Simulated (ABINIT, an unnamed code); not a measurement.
# H (I4/mmm): response to strain, field and displacements

How stiff is H (I4/mmm), and how do its ions respond?

Method: DFT PBEsol, scalar-relativistic, plane waves, PseudoDojo norm-conserving pseudopotentials, in ABINIT 10.8.3.

## (1) Starting point

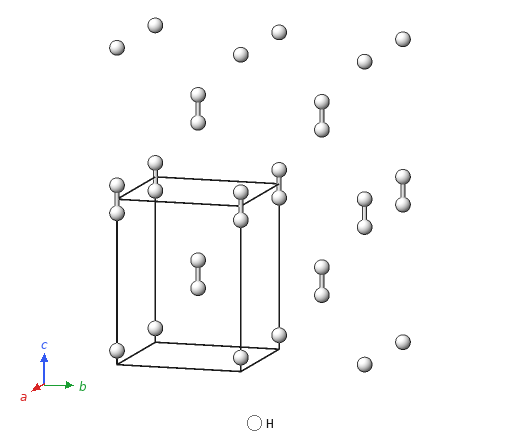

Start, viewed slightly off an axis; hydrogen white. 1×2×2 cells are drawn. This picture shows the conventional cell, with its axes. Bonds to atoms that aren't drawn are left out. Some periodic images of atoms are drawn too.

## (2) Relaxing the cell and atoms

The harmonic expansion starts where the forces on the atoms vanish, and stress shifts the frequencies, so cell and atoms are relaxed with tight thresholds.

The starting cell comes from a relaxation made beforehand in the unnamed code (PBEsol, PseudoDojo NC).

Contents of relax.abi:

```
# relaxation
ionmov 2
optcell 2
dilatmx 1.08
ntime 40
tolmxf 2.0d-06
tolvrs 1.0d-14
prtwf 0
prtden 0
chksymtnons 0

# basis, mesh and filling
ecut 32.0
ecutsm 0.5
ngkpt 8 8 8
nshiftk 1
shiftk 0.0 0.0 0.0
istwfk *1
occopt 1
nband 1
nstep 100
diemac 9.0
prtebands 0
prtgsr 0
useylm 1

# cell and atoms
acell 6.284066061 6.284066061 6.284066061
rprim 
    -0.5210473465 0.5210473465 0.6760320446
    0.5210473465 -0.5210473465 0.6760320446
    0.5210473465 0.5210473465 -0.6760320446
ntypat 1
znucl 1
natom 2
typat 1 1
xred 
    0.9156669538 0.9156669538 0.0
    0.0843330462 0.0843330462 0.0
pp_dirpath "./pseudo"
pseudos "H.upf"
```

Started as:

```sh
$ OMP_NUM_THREADS=1 mpirun -n 2 abinit relax.abi > relax.log
```

Numbers of over 12 decimals in the logs are rounded to 6 here.

relax.abo, the main output file:

```text
[banners, grids, parts of the stress and lines that vanish by symmetry left out]
- input  file    -> relax.abi
- output file    -> relax.abo
- root for input  files -> relaxi
[...]
Symmetries : space group I4/m m m (#139); Bravais tI (body-center tetrag.)
[...]
mpw =        2008          nfft =       46656          nkpt =          59
[...]
== DATASET  1 ==================================================================
[...]
cutoff_energies: {ecut:  32.0, pawecutdg:  -1.0, }
[...]
ETOT  1  -1.142122    -1.142E+00 2.427E-05 5.519E+01
 ETOT  2  -1.147690    -5.568E-03 4.908E-08 2.756E+00
 ETOT  3  -1.147695    -5.022E-06 2.932E-08 1.483E-01
 ETOT  4  -1.147695    -5.836E-07 5.855E-09 1.009E-03
 ETOT  5  -1.147695    -1.071E-08 1.157E-10 2.226E-05
[...]
At SCF step   11       vres2   =  1.99E-16 < tolvrs=  1.00E-14 =>converged.
[...]
sigma(1 1)= -5.61297019E-07  sigma(3 2)=  0.00000000E+00
  sigma(2 2)= -5.61297019E-07  sigma(3 1)=  0.00000000E+00
  sigma(3 3)= -1.52908324E-07  sigma(2 1)=  0.00000000E+00
[...]
convergence: {deltae:  6.217E-15, res2:  1.987E-16, residm:  1.735E-21, diffor: null, }
etotal    :  -1.14769513E+00
[...]
ETOT  1  -1.147695    -1.148E+00 8.805E-13 1.299E-05
[...]
At SCF step    7       vres2   =  2.57E-16 < tolvrs=  1.00E-14 =>converged.
[...]
sigma(1 1)= -5.59402601E-07  sigma(3 2)=  0.00000000E+00
  sigma(2 2)= -5.59402601E-07  sigma(3 1)=  0.00000000E+00
  sigma(3 3)= -1.58581317E-07  sigma(2 1)=  0.00000000E+00
[...]
convergence: {deltae:  2.132E-14, res2:  2.566E-16, residm:  2.486E-21, diffor: null, }
etotal    :  -1.14769514E+00
[...]
ETOT  1  -1.147685    -1.148E+00 2.715E-10 7.799E-01
[...]
At SCF step    9       vres2   =  5.96E-15 < tolvrs=  1.00E-14 =>converged.
[...]
sigma(1 1)= -4.43648938E-07  sigma(3 2)=  0.00000000E+00
  sigma(2 2)= -4.43648938E-07  sigma(3 1)=  0.00000000E+00
  sigma(3 3)= -6.99363388E-07  sigma(2 1)=  0.00000000E+00
[...]
convergence: {deltae: -6.772E-14, res2:  5.959E-15, residm:  3.023E-20, diffor: null, }
etotal    :  -1.14769600E+00
[...]
ETOT  1  -1.147496    -1.147E+00 1.384E-09 1.195E+01
[...]
At SCF step   10       vres2   =  2.24E-15 < tolvrs=  1.00E-14 =>converged.
[...]
sigma(1 1)=  6.46237703E-08  sigma(3 2)=  0.00000000E+00
  sigma(2 2)=  6.46237703E-08  sigma(3 1)=  0.00000000E+00
  sigma(3 3)= -5.40699754E-07  sigma(2 1)=  0.00000000E+00
[...]
convergence: {deltae:  2.442E-15, res2:  2.237E-15, residm:  1.986E-20, diffor: null, }
etotal    :  -1.14769696E+00
[...]
ETOT  1  -1.147688    -1.148E+00 4.043E-01 8.395E-01
[...]
sigma(1 1)=  2.45334298E-07  sigma(3 2)=  0.00000000E+00
  sigma(2 2)=  2.45334298E-07  sigma(3 1)=  0.00000000E+00
[...]
convergence: {deltae: -1.157E-13, res2:  5.135E-15, residm:  3.216E-20, diffor: null, }
etotal    :  -1.14769737E+00
[...]
ETOT  1  -1.147666    -1.148E+00 4.031E-10 1.955E+00
[...]
convergence: {deltae:  2.109E-14, res2:  3.150E-16, residm:  2.511E-21, diffor: null, }
etotal    :  -1.14769674E+00
[...]
ETOT  1  -1.141806    -1.142E+00 4.922E-02 3.450E+02
[...]
convergence: {deltae: -1.510E-14, res2:  9.536E-17, residm:  1.727E-21, diffor: null, }
etotal    :  -1.14755417E+00
[...]
ETOT  1  -1.136796    -1.137E+00 1.482E-08 2.788E+02
[...]
convergence: {deltae:  4.752E-14, res2:  4.134E-15, residm:  5.776E-20, diffor: null, }
etotal    :  -1.14769709E+00
[...]
ETOT  1  -1.147691    -1.148E+00 9.553E+00 4.778E-01
[...]
convergence: {deltae: -3.664E-14, res2:  3.635E-15, residm:  2.306E-20, diffor: null, }
etotal    :  -1.14769746E+00
[...]
ETOT  1  -1.147599    -1.148E+00 2.920E-01 6.504E+00
[...]
convergence: {deltae:  2.887E-15, res2:  9.011E-16, residm:  5.457E-21, diffor: null, }
etotal    :  -1.14769605E+00
[...]
convergence: {deltae:  2.154E-14, res2:  4.744E-16, residm:  3.787E-21, diffor: null, }
etotal    :  -1.14769742E+00
[...]
convergence: {deltae:  5.529E-14, res2:  2.345E-16, residm:  1.919E-21, diffor: null, }
etotal    :  -1.14769715E+00
[...]
convergence: {deltae: -2.087E-14, res2:  4.639E-15, residm:  2.927E-20, diffor: null, }
etotal    :  -1.14769751E+00
[...]
convergence: {deltae: -7.550E-15, res2:  3.589E-16, residm:  2.266E-21, diffor: null, }
etotal    :  -1.14769750E+00
[...]
convergence: {deltae:  4.796E-14, res2:  6.356E-15, residm:  3.642E-20, diffor: null, }
etotal    :  -1.14769751E+00
[...]
convergence: {deltae: -3.553E-15, res2:  2.530E-15, residm:  1.568E-20, diffor: null, }
etotal    :  -1.14769751E+00
[...]
convergence: {deltae:  2.887E-15, res2:  6.194E-15, residm:  2.753E-20, diffor: null, }
etotal    :  -1.14769751E+00
[...]
convergence: {deltae:  9.326E-15, res2:  2.058E-16, residm:  1.903E-21, diffor: null, }
etotal    :  -1.14769752E+00
[...]
ETOT  1  -1.147698    -1.148E+00 4.651E-11 5.718E-03
[...]
convergence: {deltae: -5.218E-14, res2:  5.525E-16, residm:  4.681E-20, diffor: null, }
etotal    :  -1.14769752E+00
[...]
ETOT  1  -1.147698    -1.148E+00 1.261E-10 7.665E-02
[...]
convergence: {deltae:  3.264E-14, res2:  7.004E-16, residm:  8.894E-21, diffor: null, }
etotal    :  -1.14769753E+00
[...]
ETOT  1  -1.147698    -1.148E+00 9.697E-10 4.131E-01
[...]
convergence: {deltae:  3.508E-14, res2:  4.237E-15, residm:  3.184E-20, diffor: null, }
etotal    :  -1.14769755E+00
[...]
ETOT  1  -1.147697    -1.148E+00 4.508E-08 9.580E-01
[...]
convergence: {deltae: -7.772E-15, res2:  2.807E-15, residm:  4.478E-20, diffor: null, }
etotal    :  -1.14769757E+00
[...]
ETOT  1  -1.147697    -1.148E+00 3.762E-09 1.847E-01
[...]
At SCF step    8       vres2   =  6.13E-15 < tolvrs=  1.00E-14 =>converged.
[...]
sigma(2 2)=  3.90045646E-08  sigma(3 1)=  0.00000000E+00
  sigma(3 3)=  5.56491660E-09  sigma(2 1)=  0.00000000E+00
[...]
convergence: {deltae: -1.332E-15, res2:  6.129E-15, residm:  2.965E-20, diffor: null, }
etotal    :  -1.14769758E+00
[...]
ETOT  1  -1.147698    -1.148E+00 2.989E-08 2.013E-02
[...]
ETOT  7  -1.147698    -1.523E-13 1.051E-18 9.679E-14
 ETOT  8  -1.147698     9.481E-14 8.963E-21 2.253E-15
 At SCF step    8       vres2   =  2.25E-15 < tolvrs=  1.00E-14 =>converged.
[...]
sigma(1 1)=  6.91677793E-09  sigma(3 2)=  0.00000000E+00
  sigma(2 2)=  6.91677793E-09  sigma(3 1)=  0.00000000E+00
  sigma(3 3)=  5.17565956E-10  sigma(2 1)=  0.00000000E+00
[...]
convergence: {deltae:  9.481E-14, res2:  2.253E-15, residm:  8.963E-21, diffor: null, }
etotal    :  -1.14769758E+00
[...]
At Broyd/MD step  24, gradients are converged :
[...]
sigma(1 1)=  6.91677793E-09  sigma(3 2)=  0.00000000E+00
  sigma(2 2)=  6.91677793E-09  sigma(3 1)=  0.00000000E+00
  sigma(3 3)=  5.17565956E-10  sigma(2 1)=  0.00000000E+00
[...]
- sigma(1 1)=  2.03498633E-04  sigma(3 2)=  0.00000000E+00
- sigma(2 2)=  2.03498633E-04  sigma(3 1)=  0.00000000E+00
- sigma(3 3)=  1.52273161E-05  sigma(2 1)=  0.00000000E+00
[...]
fcart      3.4781193894E-24  1.0095564290E-23  1.2248350655E-07
           strten      6.9167779313E-09  6.9167779313E-09  5.1756595597E-10
================================================================================

[key lines of the parts left out:]
pressure_GPa:  -1.4074E-04
Total energy (etotal) [Ha]= -1.14769758247987E+00
```

It took 77 s on 2 MPI ranks of Arm Neoverse N1, shared host; 2.6 min of CPU time.

Relaxation path (22 of 24):

| step | energy less that of the first step (eV) | largest force (eV/Å) | volume (Å³) |
| --- | --- | --- | --- |
| 1 | 0.0000 | 0.0002 | 27.00 |
| 2 | 0.0000 | 0.0002 | 27.00 |
| 3 | 0.0000 | 0.0034 | 27.29 |
| 4 | 0.0000 | 0.0066 | 28.50 |
| 5 | -0.0001 | 0.0019 | 28.23 |
| 6 | 0.0000 | 0.0019 | 28.73 |
| 8 | -0.0001 | 0.0007 | 28.40 |
| 9 | -0.0001 | 0.0007 | 28.17 |
| 10 | 0.0000 | 0.0004 | 27.30 |
| 11 | -0.0001 | 0.0001 | 27.92 |
| 12 | -0.0001 | 0.0004 | 28.36 |
| 13 | -0.0001 | 0.0001 | 28.10 |
| 14 | -0.0001 | 0.0001 | 28.03 |
| 15 | -0.0001 | 0.0002 | 28.07 |
| 16 | -0.0001 | 0.0002 | 28.07 |
| 17 | -0.0001 | 0.0002 | 28.08 |
| 19 | -0.0001 | 0.0002 | 28.09 |
| 20 | -0.0001 | 0.0002 | 28.10 |
| 21 | -0.0001 | 0.0002 | 28.09 |
| 22 | -0.0001 | 0.0002 | 28.07 |
| 23 | -0.0001 | 0.0001 | 28.03 |
| 24 | -0.0001 | 0.0000 | 28.01 |

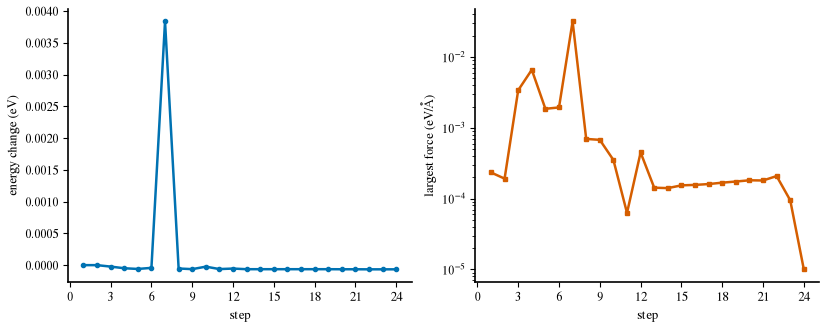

Energy and largest force along the relaxation.

| conventional cell, symmetrised | before | after | change |
| --- | --- | --- | --- |
| a (Å) | 3.465 | 3.529 | +1.8 % |
| b (Å) | 3.465 | 3.529 | +1.8 % |
| c (Å) | 4.496 | 4.499 | +0.1 % |
| volume (Å³/atom) | 13.50 | 14.01 | +3.8 % |

The relaxed structure:

```xyz
2
Lattice="-1.7644 1.7644 2.2497 1.7644 -1.7644 2.2497 1.7644 1.7644 -2.2497" Properties=species:S:1:pos:R:3 pbc="T T T"
H     0.0000    0.0000    4.1203
H     0.0000    0.0000    0.3791
```

This step gave:

```yaml
volume_per_atom: 14.01 Å³
pressure: -1.41e-4 GPa
```

The volume changes by +3.8 % from the cell with which this run began.

## (3) Ground state

The response is built on these wavefunctions, so the potential is converged far more tightly than an energy would need. ecutsm smooths the kinetic energy at the cutoff, which the strain response needs since the basis changes with the cell.

Contents of gs.abi:

```
# ground state
tolvrs 1.0d-16
prtden 1
prtwf 1

# basis, mesh and filling
ecut 32.0
ecutsm 0.5
ngkpt 8 8 8
nshiftk 1
shiftk 0.0 0.0 0.0
istwfk *1
occopt 1
nband 1
nstep 100
diemac 9.0
prtebands 0
prtgsr 0
useylm 1

# cell and atoms
acell 6.348877279 6.348877279 6.348877279
rprim 
    -0.5251691409 0.5251691409 0.6696228393
    0.5251691409 -0.5251691409 0.6696228393
    0.5251691409 0.5251691409 -0.6696228393
ntypat 1
znucl 1
natom 2
typat 1 1
xred 
    0.9157347904 0.9157347904 0.0
    0.0842652096 0.0842652096 0.0
pp_dirpath "./pseudo"
pseudos "H.upf"
```

Started as:

```sh
$ OMP_NUM_THREADS=1 mpirun -n 2 abinit gs.abi > gs.log
```

gs.abo, the main output file:

```text
[banners, grids, parts of the stress and lines that vanish by symmetry left out]
- input  file    -> gs.abi
- output file    -> gs.abo
- root for input  files -> gsi
[...]
Symmetries : space group I4/m m m (#139); Bravais tI (body-center tetrag.)
[...]
mpw =        1654          nfft =       46656          nkpt =          59
[...]
== DATASET  1 ==================================================================
[...]
cutoff_energies: {ecut:  32.0, pawecutdg:  -1.0, }
[...]
ETOT  1  -1.142016    -1.142E+00 1.482E-05 5.774E+01
 ETOT  2  -1.147691    -5.676E-03 5.011E-08 3.027E+00
 ETOT  3  -1.147697    -5.270E-06 2.928E-08 1.694E-01
 ETOT  4  -1.147697    -6.474E-07 6.344E-09 1.037E-03
 ETOT  5  -1.147697    -1.056E-08 1.076E-10 2.578E-05
[...]
ETOT 11  -1.147697    -4.374E-14 1.829E-21 3.259E-16
 ETOT 12  -1.147697     6.151E-14 4.861E-23 2.370E-18
 At SCF step   12       vres2   =  2.37E-18 < tolvrs=  1.00E-16 =>converged.
[...]
sigma(1 1)=  6.91684228E-09  sigma(3 2)=  0.00000000E+00
  sigma(2 2)=  6.91684228E-09  sigma(3 1)=  0.00000000E+00
  sigma(3 3)= -5.52548169E-10  sigma(2 1)=  0.00000000E+00
[...]
convergence: {deltae:  6.151E-14, res2:  2.370E-18, residm:  4.861E-23, diffor: null, }
etotal    :  -1.14769736E+00
[...]
sigma(1 1)=  6.91684228E-09  sigma(3 2)=  0.00000000E+00
  sigma(2 2)=  6.91684228E-09  sigma(3 1)=  0.00000000E+00
  sigma(3 3)= -5.52548169E-10  sigma(2 1)=  0.00000000E+00
[...]
- sigma(1 1)=  2.03500526E-04  sigma(3 2)=  0.00000000E+00
- sigma(2 2)=  2.03500526E-04  sigma(3 1)=  0.00000000E+00
- sigma(3 3)= -1.62565284E-05  sigma(2 1)=  0.00000000E+00
[...]
fcart     -2.9111038993E-25 -1.9454716150E-24 -1.8772757702E-08
           strten      6.9168422760E-09  6.9168422760E-09 -5.5254816899E-10
================================================================================

[key lines of the parts left out:]
pressure_GPa:  -1.3025E-04
```

Wall time 5 s (2 MPI ranks); 9.7 s of CPU time.

This step gave:

| Quantity | Value |
| --- | --- |
| pressure | -1.30e-4 GPa |

The cell stands at -1.3e-4 GPa, close enough for phonons.

## (4) Empty bands

Empty bands on the ground state's density check that the gap assumed so far is there in this cell.

Contents of gap.abi:

```
# empty bands on the ground state's density
iscf -2
getden_filepath "gso_DEN"
tolwfr 1.0d-12
nbdbuf 2
prtwf 0

# basis, mesh and filling
ecut 32.0
ecutsm 0.5
ngkpt 8 8 8
nshiftk 1
shiftk 0.0 0.0 0.0
istwfk *1
occopt 1
nband 5
nstep 100
diemac 9.0
prtebands 0
prtgsr 0
useylm 1

# cell and atoms
acell 6.348877279 6.348877279 6.348877279
rprim 
    -0.5251691409 0.5251691409 0.6696228393
    0.5251691409 -0.5251691409 0.6696228393
    0.5251691409 0.5251691409 -0.6696228393
ntypat 1
znucl 1
natom 2
typat 1 1
xred 
    0.9157347904 0.9157347904 0.0
    0.0842652096 0.0842652096 0.0
pp_dirpath "./pseudo"
pseudos "H.upf"
```

Started as:

```sh
$ OMP_NUM_THREADS=1 mpirun -n 2 abinit gap.abi > gap.log
```

gap.abo, the main output file:

```text
[banners, grids, parts of the stress and lines that vanish by symmetry left out]
- input  file    -> gap.abi
- output file    -> gap.abo
- root for input  files -> gapi
[...]
Symmetries : space group I4/m m m (#139); Bravais tI (body-center tetrag.)
[...]
mpw =        1654          nfft =       46656          nkpt =          59
[...]
== DATASET  1 ==================================================================
[...]
cutoff_energies: {ecut:  32.0, pawecutdg:  -1.0, }
[...]
-outvars: echo values of variables after computation
            acell      6.3488772790E+00  6.3488772790E+00  6.3488772790E+00 Bohr
================================================================================
```

Wall time 5.6 s (2 MPI ranks); 11 s of CPU time.

Numbers from this step:

```
gap on the k-mesh : 8.987 eV
```

In this cell the gap on the mesh is 9.0 eV, indirect (smallest direct 9.6 eV), so fixed occupations hold.

[end of part 1 of 3]

[Host names and launcher messages were left out of these logs when they were recorded.]

[Logs are printed without paths, hosts, clocks, repeated set-up lines and the standing remarks that a program may print on its own settings, such as how far it seeks lower states.]

[Hosts, paths, dates, database ids (printed as entryN), source tags and the programs' standing remarks are cut or masked in the printed files.]
